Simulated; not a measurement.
System: NbRh.

Input

```
crystal:
  lattice:
    - [2.842, 0.0, 0.0]
    - [0.0, 2.842, 0.0]
    - [0.0, 0.0, 3.809]
  atoms:
    - { symbol: Rh, position: [0.5, 0.5, 0.5] }
    - { symbol: Nb, position: [0.0, 0.0, 0.0] }
hamiltonian:
  xc: pbesol
  pseudopotentials: { kind: paw_fr }
magnetization:
  noncollinear: true
  spin_orbit: true
kpoints:
  mp_grid: { grid: [9, 9, 7] }
  band_path:
    path:
      - [[0.0, 0.0, 0.0], [0.0, 0.5, 0.0], [0.5, 0.5, 0.0], [0.0, 0.0, 0.0], [0.0, 0.0, 0.5], [0.0, 0.5, 0.5], [0.5, 0.5, 0.5], [0.0, 0.0, 0.5]]
      - [[0.0, 0.5, 0.0], [0.0, 0.5, 0.5]]
      - [[0.5, 0.5, 0.0], [0.5, 0.5, 0.5]]
    npoints: 14
scf:
  occupations: { method: fermi_dirac, width: 0.05 }
  n_extra_bands: 6
output:
  forces: true
  stress: true
  eigenvalues: true
  fatbands: false
  write_density: true
  write_potential: true
  elf: true
  volumetric_format: npy
```

Command:

```sh
dft run input.yaml --threads 2 --pin off --max-ram 5632MiB --backend cpu --events-out ev --progress --plain --runs-dir out
```

Below, planes, directions and counts refer to the conventional cell (a = 2.84 Å, b = 2.84 Å, c = 3.81 Å, α = 90.00°, β = 90.00°, γ = 90.00°).

Space group P4/mmm.

Theory: Kohn-Sham DFT of a periodic cell, PBEsol, spin-orbit coupling, built-in PAW.

What can the converged valence pseudo-density and electron localisation function tell about the bonding?

Answer. Nb–Rh (2.77 Å): ρ at the midpoint is about 0.33 e/Å³; the ELF is about 0.25 at the midpoint; no localised pair shows between them.

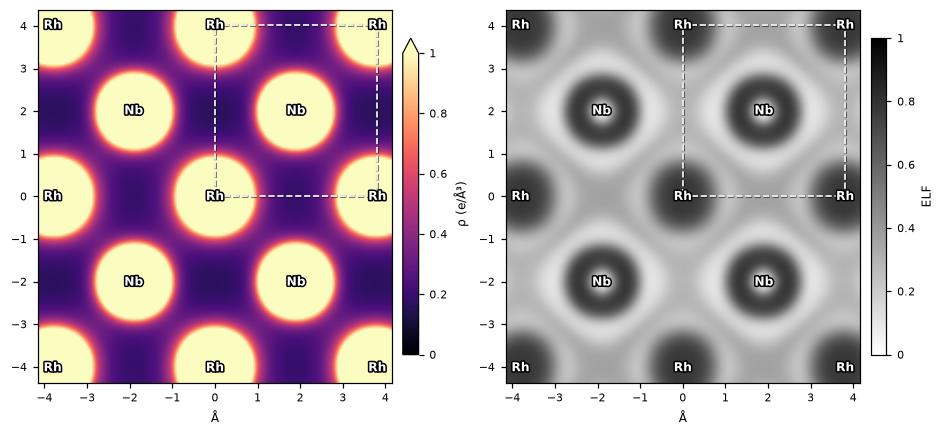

Computed valence pseudo-density and electron localisation function on the (11̄0) plane of the conventional cell, in this order. 

In a PAW calculation such maps are meaningful between the atoms, not at the nuclei.

A run of the PBEsol band structure with spin-orbit coupling behind this (2 atoms in its input) took 4.7 s of wall time on 2 threads of AMD EPYC 9R45 (Zen 5), with a peak memory of 0.57 GiB. The host was shared with other jobs. The program was a development build.
